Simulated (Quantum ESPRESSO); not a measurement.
# Atomic motion in the optical modes of LiBr

LiBr in the hexagonal space group P6₃mc. Drawn are three of the zone-centre modes. The arrows give direction and relative size of each atom's displacement. Modes computed with LDA in Quantum ESPRESSO by density-functional perturbation theory on 2 × 2 × 1 wavevectors (a plane-wave cutoff of 898 eV and 6 × 6 × 4 k-points), at the computed lattice constants.

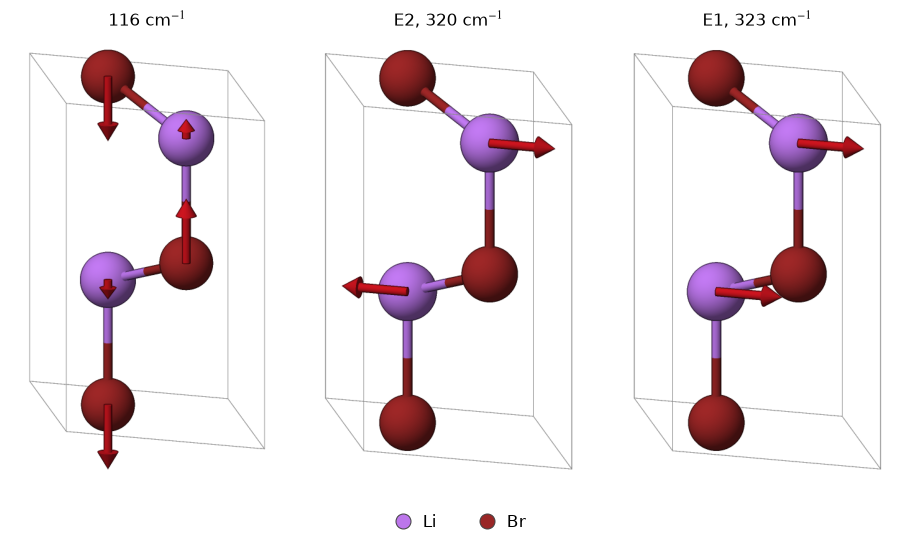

- The mode at 116 cm⁻¹: Br has 99 % of the kinetic energy.
- The E2 mode at 320 cm⁻¹ is twofold, so the motion can also point elsewhere; in it Li has 92 % of the kinetic energy.
- The E1 mode at 323 cm⁻¹ is twofold, so the motion can also point elsewhere; in it Li has 92 % of the kinetic energy.

Away from the zone centre this structure has imaginary frequencies with LDA, so it isn't stable at this level.

LiBr normally takes another structure (Fm3̄m).

Measured cost of this study's runs, whether or not they are used above (LDA, LiBr, 4 atoms, k-mesh 6×6×4, cutoff 66 Ry), all on 4 MPI ranks of Arm Neoverse V2, shared host:

| program | run | q-mesh | wall time |
| --- | --- | --- | --- |
| Quantum ESPRESSO's pw.x | SCF | – | 6.7 s |
| Quantum ESPRESSO's ph.x | phonons by linear response | 2×2×1 | 7.2 min |

Each time is that of one step. Some steps read the files of earlier runs, which need not all be listed here.

[This study's Quantum ESPRESSO runs used version 7.5.]
